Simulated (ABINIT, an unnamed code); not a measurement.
# A GW chain in ABINIT: KCl (Pm-3m), part 2 of 2

How does a plane-wave GW calculation on KCl (Pm-3m) run from the first input to the gap?

ABINIT 10.8.3; LDA and many-body steps on it, plane waves. Known limits of the many-body steps: not at the basis limit; coarse k mesh.

So far. Step 2 (Ground state): The gap is indirect, with the least direct gap 0.21 eV higher. Step 3 (Bands along the symmetry lines): The gap is 4.364 eV, as in the run before at this level.

## (4) Empty states on the mesh, 4×4×4 mesh, 184 bands

Level of this step: DFT, LDA, plane waves, norm-conserving pseudopotentials (ABINIT).

The sums over transitions need many empty states on a uniform mesh; this step solves for them.

run.abi reads:

```
acell 3*1.0 Angstrom
rprim 
  3.839196000000 0.000000000000 0.000000000000
  0.000000000000 3.839196000000 0.000000000000
  0.000000000000 0.000000000000 3.839196000000
ntypat 2
znucl 19 17
natom 2
typat 1 2
xred 
  0.000000000000 0.000000000000 0.000000000000
  0.500000000000 0.500000000000 0.500000000000
pp_dirpath "pseudos"
pseudos "K.upf, Cl.upf"
ecut 32
ngkpt 4 4 4
nshiftk 1
shiftk 0 0 0
kptopt 1
chksymbreak 0
irdden 1
istwfk *1
nband 184
prtvol 0
optdriver 6
gwr_task "HDIAGO"
paral_kgb 0
occopt 1
indata_prefix "in"
outdata_prefix "out"
tmpdata_prefix "tmp"
```

Run with:

```bash
$ OMP_NUM_THREADS=1 mpirun -n 4 abinit run.abi > log
```

Numbers of over 12 decimals in the logs are rounded to 6 here.

The log of the run:

```text
[banner, memory and clock lines left out]
.Version 10.8.3 of ABINIT. v10.8.2 released Aug 2026.

 Symmetries : space group Pm -3 m (#221); Bravais cP (primitive cubic)
[... echo of the input left out ...]
== DATASET  1 ==================================================================
-   mpi_nproc: 4, omp_nthreads: 1 (-1 if OMP is not activated)

--- !DatasetInfo
iteration_state: {dtset: 1, }
dimensions: {natom: 2, nkpt: 10, mband: 184, nsppol: 1, nspinor: 1, nspden: 1, mpw: 3362, }
cutoff_energies: {ecut:  32.0, pawecutdg:  -1.0, }
electrons: {nelect:   1.60000000E+01, charge:   0.00000000E+00, occopt:   1.00000000E+00, tsmear:   1.00000000E-02, }

.Using double precision arithmetic; gwpc =  8

- Reading GS density from: in_DEN

--- Pseudopotential description ------------------------------------------------
- K Generated using ONCVPSP code by D. R. Hamann
- 19.00000   9.00000  180309                  znucl, zion, pspdat
12 -1012 2 -1 2170                            pspcod,pspxc,lmax,lloc,mmax
     nproj     2     2     2
  pspatm : epsatm=    8.21740868
         --- l  ekb(1:nproj) -->
             0   10.940065    0.829722
             1    4.437415    0.568178
             2   -3.386874   -1.066382
 pspatm: atomic psp has been read  and splines computed

- Cl Generated using ONCVPSP code by D. R. Hamann
- 17.00000   7.00000  180309                  znucl, zion, pspdat
12 -1012 2 -1 1016                            pspcod,pspxc,lmax,lloc,mmax
     nproj     2     2     2
  pspatm : epsatm=    8.88507506
         --- l  ekb(1:nproj) -->
             0    8.195043    0.715728
             1    3.854313    1.104197
             2   -2.920207   -0.831515
 pspatm: atomic psp has been read  and splines computed

   2.73639740E+02                                ecore*ucvol(ha*bohr**3)

 Total charge density [el/Bohr^3]
)     Maximum=    5.5692E-01  at reduced coord.    0.0000    0.9000    0.9500
)     Minimum=    1.9732E-03  at reduced coord.    0.5000    0.0000    0.0000
   Integrated=    1.6000E+01

 === KS gaps after direct diagonalization ===
 Indirect band gap semiconductor
 Fundamental gap:     4.364 (eV)
   VBM:     0.708 (eV) at k: [ 5.0000E-01,  5.0000E-01,  0.0000E+00]
   CBM:     5.072 (eV) at k: [ 0.0000E+00,  0.0000E+00,  0.0000E+00]
 Direct gap:         4.575 (eV) at k: [ 0.0000E+00,  0.0000E+00,  0.0000E+00]

== END DATASET(S) ==============================================================

 -outvars: echo values of variables after computation  --------
           etotal      0.0000000000E+00
            nband         184
             nkpt          10
          spgroup         221
 [... the other variables as echoed above ...]

 Calculation completed.
```

This step gave:

| Property | Result |
| --- | --- |
| gap | 4.364 eV |
| k of the valence top | 0.5, 0.5, 0 |
| k of the conduction bottom | 0, 0, 0 |
| least direct gap | 4.575 eV |
| k points computed | 10 |
| lowest point of the top converged band, above the valence top | 109.9681 eV |

On this mesh the gap is 4.364 eV.

## (5) Screening, 4×4×4 mesh, 176 bands, screening to 217.7 eV

The RPA dielectric matrix is built and inverted for each q.

This step: RPA screening on LDA, plane waves, norm-conserving pseudopotentials.

Changes to run.abi since step 4:

```diff
@@ -20,10 +20,11 @@
 chksymbreak 0
-irdden 1
 istwfk *1
-nband 184
-prtvol 0
-optdriver 6
-gwr_task "HDIAGO"
-paral_kgb 0
 occopt 1
+irdwfk 1
+optdriver 3
+nband 176
+ecuteps 8
+inclvkb 2
+awtr 1
+symchi 1
 indata_prefix "in"
```

The log of the run:

```text
.Version 10.8.3 of ABINIT. v10.8.2 released Aug 2026.

 Symmetries : space group Pm -3 m (#221); Bravais cP (primitive cubic)
[... echo of the input left out ...]
== DATASET  1 ==================================================================
-   mpi_nproc: 4, omp_nthreads: 1 (-1 if OMP is not activated)

--- !DatasetInfo
iteration_state: {dtset: 1, }
dimensions: {natom: 2, nkpt: 10, mband: 176, nsppol: 1, nspinor: 1, nspden: 1, mpw: 3362, }
cutoff_energies: {ecut:  32.0, pawecutdg:  -1.0, }
electrons: {nelect:   1.60000000E+01, charge:   0.00000000E+00, occopt:   1.00000000E+00, tsmear:   1.00000000E-02, }

 SCREENING: Calculation of the susceptibility and dielectric matrices

 Based on a program developped by R.W. Godby, V. Olevano, G. Onida, and L. Reining.
 Incorporated in ABINIT by V. Olevano, G.-M. Rignanese, and M. Torrent.
.Using double precision arithmetic ; gwpc =  8

[... cell and pseudopotentials left out ...]
--------------------------------------------------------------------------------

 ==== K-mesh for the wavefunctions ====
 Number of points in the irreducible wedge :    10
[... list of points left out ...]
 Together with 48 symmetry operations and time-reversal symmetry
 yields    64 points in the full Brillouin Zone.

 ==== Q-mesh for the screening function ====
 Number of points in the irreducible wedge :    10
[... list of points left out ...]
 Together with 48 symmetry operations and time-reversal symmetry
 yields    64 points in the full Brillouin Zone.

 setmesh: FFT mesh size selected  =    27x   27x   27
          total number of points  =        19683

 vcoul_init : cutoff-mode = AUXILIARY_FUNCTION
 q-points for optical limit:   1
     1)      0.000010    0.000020    0.000030

- screening: taking advantage of time-reversal symmetry
- Maximum band index for partially occupied states nbvw = 8
- Remaining bands to be divided among processors   nbcw = 168
- Number of bands treated by each node ~42

 Number of electrons calculated from density =   16.0000; Expected =   16.0000
 average of density, n =  0.041899
 r_s =    1.7861
 omega_plasma =   19.7450 [eV]

 calculating chi0 at frequencies [eV] :
  1    0.000000E+00    0.000000E+00
  2    0.000000E+00    1.974499E+01

--------------------------------------------------------------------------------
  q-point number  1        q = ( 0.000000, 0.000000, 0.000000) [r.l.u.]
--------------------------------------------------------------------------------
[... chi0 elements left out ...]
 For q-point:  0.000010 0.000020 0.000030
  dielectric constant =   2.5338
  dielectric constant without local fields =   2.9857

  Average fulfillment of the sum rule on Im[epsilon] for q-point    1 :     79.08  [%]
[... wings left out ...]
  q-point number  2        q = ( 0.250000, 0.000000, 0.000000) [r.l.u.]
--------------------------------------------------------------------------------
[... chi0 elements left out ...]
  Average fulfillment of the sum rule on Im[epsilon] for q-point    2 :     83.24  [%]

 [... 8 further q-points ...]
```

This step gave:

- ε∞ with local fields, on this mesh, along the program's q direction: 2.534
- the same without local fields: 2.986
- plasma frequency: 19.75 eV
- plane waves in the screening matrix: 437

Local fields lower ε∞ by 15 %. On a Γ-centred mesh this coarse the value itself is usually too large, while a short band sum pulls it down.

## (6) Self-energy, 4×4×4 mesh, 176 bands, screening to 217.7 eV

The self-energy is evaluated for the states that the input lists, and the levels follow from it, in one-shot runs by the linearised quasiparticle equation.

This step: G0W0 on LDA, plane waves, norm-conserving pseudopotentials.

Changes to run.abi since step 5:

```diff
@@ -23,8 +23,17 @@
 irdwfk 1
-optdriver 3
+optdriver 4
 nband 176
+gwcalctyp 0
+ecutsigx 32
+symsigma 1
+nkptgw 2
+kptgw 
+  0.5000000000 0.5000000000 0.0000000000
+  0.0000000000 0.0000000000 0.0000000000
+bdgw 
+  6 10
+  6 11
 ecuteps 8
-inclvkb 2
-awtr 1
-symchi 1
+irdscr 1
+ppmodel 1
 indata_prefix "in"
```

The log of the run:

```text
.Version 10.8.3 of ABINIT. v10.8.2 released Aug 2026.

 Symmetries : space group Pm -3 m (#221); Bravais cP (primitive cubic)
[... echo of the input left out ...]
== DATASET  1 ==================================================================
-   mpi_nproc: 4, omp_nthreads: 1 (-1 if OMP is not activated)

--- !DatasetInfo
iteration_state: {dtset: 1, }
dimensions: {natom: 2, nkpt: 10, mband: 176, nsppol: 1, nspinor: 1, nspden: 1, mpw: 3362, }
cutoff_energies: {ecut:  32.0, pawecutdg:  -1.0, }
electrons: {nelect:   1.60000000E+01, charge:   0.00000000E+00, occopt:   1.00000000E+00, tsmear:   1.00000000E-02, }

 SIGMA: Calculation of the GW corrections

 Based on a program developped by R.W. Godby, V. Olevano, G. Onida, and L. Reining.
 Incorporated in ABINIT by V. Olevano, G.-M. Rignanese, and M. Torrent.
.Using double precision arithmetic ; gwpc =  8

[... cell and pseudopotentials left out ...]
--------------------------------------------------------------------------------

 ==== K-mesh for the wavefunctions ====
 Number of points in the irreducible wedge :    10
[... list of points left out ...]
 Together with 48 symmetry operations and time-reversal symmetry
 yields    64 points in the full Brillouin Zone.

 ==== Q-mesh for screening function ====
 Number of points in the irreducible wedge :    10
[... list of points left out ...]
 Together with 48 symmetry operations and time-reversal symmetry
 yields    64 points in the full Brillouin Zone.

 vcoul_init : cutoff-mode = AUXILIARY_FUNCTION
 q-points for optical limit:   1
     1)      0.000010    0.000020    0.000030
 setmesh: FFT mesh size selected  =    40x   40x   40
          total number of points  =        64000

 Number of electrons calculated from density =   16.0000; Expected =   16.0000
 average of density, n =  0.041899
 r_s =    1.7861
 omega_plasma =   19.7450 [eV]

 === KS Band Gaps ===
  >>>> For spin  1
   Minimum direct gap =   4.5754 [eV], located at k-point      :   0.0000  0.0000  0.0000
   Fundamental gap    =   4.3641 [eV], Top of valence bands at :   0.5000  0.5000  0.0000
                                       Bottom of conduction at :   0.0000  0.0000  0.0000
 SIGMA fundamental parameters:
 PLASMON POLE MODEL  1
 number of plane-waves for SigmaX                 3287
 number of plane-waves for SigmaC and W            437
 number of plane-waves for wavefunctions          3287
 number of bands                                   176
 number of independent spin polarizations            1
 number of spinorial components                      1
 number of k-points in IBZ                          10
 number of q-points in IBZ                          10
 number of symmetry operations                      48
 number of k-points in BZ                           64
 number of q-points in BZ                           64
 number of frequencies for dSigma/dE                 9
 frequency step for dSigma/dE [eV]                0.25
 number of omega for Sigma on real axis              0
 max omega for Sigma on real axis  [eV]           0.00
 zcut for avoiding poles [eV]                     0.10

 EPSILON^-1 parameters (SCR file):
 dimension of the eps^-1 matrix on file            437
 dimension of the eps^-1 matrix used               437
 number of plane-waves for wavefunctions          3287
 number of bands                                   176
 number of q-points in IBZ                          10
 number of frequencies                               2
 number of real frequencies                          1
 number of imag frequencies                          1

 matrix elements of self-energy operator (all in [eV])

 Perturbative Calculation

--- !SelfEnergy_ee
iteration_state: {dtset: 1, }
kpoint     : [   0.500,    0.500,    0.000, ]
spin       : 1
KS_gap     :    5.807
QP_gap     :    9.301
Delta_QP_KS:    3.493
data: !SigmaeeData |
     Band     E0 <VxcDFT>   SigX SigC(E0)      Z dSigC/dE  Sig(E)    E-E0       E
        6  -0.527 -13.141 -17.932   2.116   0.796  -0.256 -15.272  -2.130  -2.657
        7  -0.527 -13.141 -17.932   2.116   0.796  -0.256 -15.272  -2.130  -2.657
        8   0.708 -14.212 -18.713   1.924   0.798  -0.254 -16.267  -2.055  -1.347
        9   6.515  -8.500  -3.630  -3.200   0.862  -0.160  -7.062   1.439   7.954
       10   7.678  -9.675  -4.394  -3.319   0.857  -0.167  -7.995   1.680   9.358

--- !SelfEnergy_ee
iteration_state: {dtset: 1, }
kpoint     : [   0.000,    0.000,    0.000, ]
spin       : 1
KS_gap     :    4.575
QP_gap     :    7.767
Delta_QP_KS:    3.192
data: !SigmaeeData |
     Band     E0 <VxcDFT>   SigX SigC(E0)      Z dSigC/dE  Sig(E)    E-E0       E
        6   0.497 -14.027 -18.565   1.949   0.798  -0.253 -16.093  -2.066  -1.569
        7   0.497 -14.027 -18.565   1.949   0.798  -0.253 -16.093  -2.066  -1.569
        8   0.497 -14.027 -18.565   1.949   0.798  -0.253 -16.093  -2.066  -1.569
        9   5.072  -8.504  -3.956  -3.236   0.858  -0.165  -7.378   1.126   6.198
       10   6.950  -8.940  -3.847  -3.198   0.861  -0.162  -7.309   1.631   8.581
       11   6.950  -8.940  -3.847  -3.198   0.861  -0.162  -7.309   1.631   8.581

== END DATASET(S) ==============================================================
================================================================================

 -outvars: echo values of variables after computation  --------
           etotal      0.0000000000E+00
            nband         176
             nkpt          10
          spgroup         221
 [... the other variables as echoed above ...]

 Calculation completed.
```

This step gave:

```
G0W0 gap on the points computed              : 7.545 eV
starting gap on the mesh                     : 4.364 eV
k of the valence top                         : 0.5, 0.5, 0
k of the conduction bottom                   : 0, 0, 0
Z at the valence top                         : 0.798
Z at the conduction bottom                   : 0.858
least direct G0W0 gap on the computed points : 7.767 eV
```

The gap on the mesh goes from 4.36 eV to 7.54 eV, a correction of +3.18 eV.

Limits: finite bands, cutoff and mesh; coarse k mesh. v1 is the top filled band, c1 the lowest empty one. Levels before and after the correction, in eV, zero at the valence-band top of each column:

|  | conduction bottom | valence top |
| --- | --- | --- |
| Kohn-Sham | 4.36 | 0.00 |
| G0W0 | 7.54 | 0.00 |

|  | level | energy (eV) |
| --- | --- | --- |
| Kohn-Sham | (0.5 0.5 0) v3-v2 | -1.235 |
| Kohn-Sham | (0.5 0.5 0) v1 | 0.000 |
| Kohn-Sham | (0.5 0.5 0) c1 | 5.807 |
| Kohn-Sham | (0.5 0.5 0) c2 | 6.971 |
| Kohn-Sham | Γ v3-v1 | -0.211 |
| Kohn-Sham | Γ c1 | 4.364 |
| Kohn-Sham | Γ c2-c3 | 6.242 |
| G0W0 | (0.5 0.5 0) v3-v2 | -1.310 |
| G0W0 | (0.5 0.5 0) v1 | 0.000 |
| G0W0 | (0.5 0.5 0) c1 | 9.301 |
| G0W0 | (0.5 0.5 0) c2 | 10.705 |
| G0W0 | Γ v3-v1 | -0.222 |
| G0W0 | Γ c1 | 7.545 |
| G0W0 | Γ c2-c3 | 9.928 |

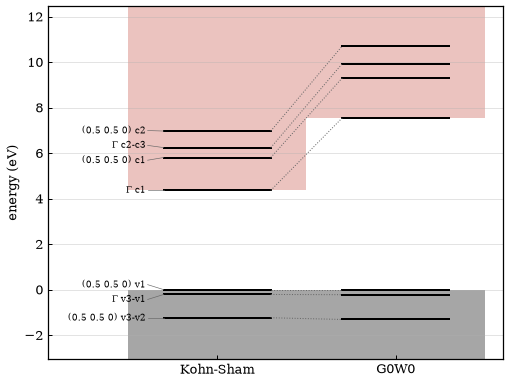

Levels before and after the correction. Shaded: valence and conduction bands.

## (8) Results

| Quantity | Value |
| --- | --- |
| LDA gap | 4.36 eV, indirect |
| G0W0 gap on the mesh | 7.54 eV |
| GW settings | 4×4×4 mesh, 176 bands, screening to 217.7 eV, Godby-Needs plasmon pole |
| known limits | not at the basis limit; coarse k mesh |

G0W0 moves the gap on the mesh from 4.36 eV to 7.54 eV (+3.18 eV), with Z of 0.80 and 0.86 at the edges. Local fields lower the RPA ε∞ on this mesh from 2.99 to 2.53; a Γ-centred mesh this coarse tends to raise both, most where the direct gap is narrow, while a short band sum lowers them. Only 2 of the mesh's irreducible points were corrected, so a valley elsewhere could overtake. Bands and cutoff are finite, so the gap is not at the basis limit. The miss can reach some tenths of an eV and take either sign; the mesh is an error of its own. In the G0W0 run levels were corrected at 2 k points alone, so a gap called «on the mesh» is the least over those, and an edge elsewhere would be missed. The 4×4×4 mesh is coarse for this cell, which bears on the long-range parts of exchange and screening.

[Paths, hosts, dates, memory and timing lines, banners, echoed tables and standing remarks are left out of the program output.]

[Logs are printed without paths, hosts, clocks, repeated set-up lines and the standing remarks that a program may print on its own settings, such as how far it seeks lower states.]

[Runs of the session that timed out or met a known fault of the program may be left out.]

[Hosts, paths, dates, database ids (printed as entryN), source tags and the programs' standing remarks are cut or masked in the printed files.]

[G0W0 gaps are taken among the corrected bands and points alone; a level outside them can change the order at an edge.]

[Where the unnamed code stands beside ABINIT at settings called matched, ABINIT's density can come from a denser mesh and the files from another edition; pairs whose starting gaps differed by over 0.03 eV were left out, so agreement reads better than it is.]
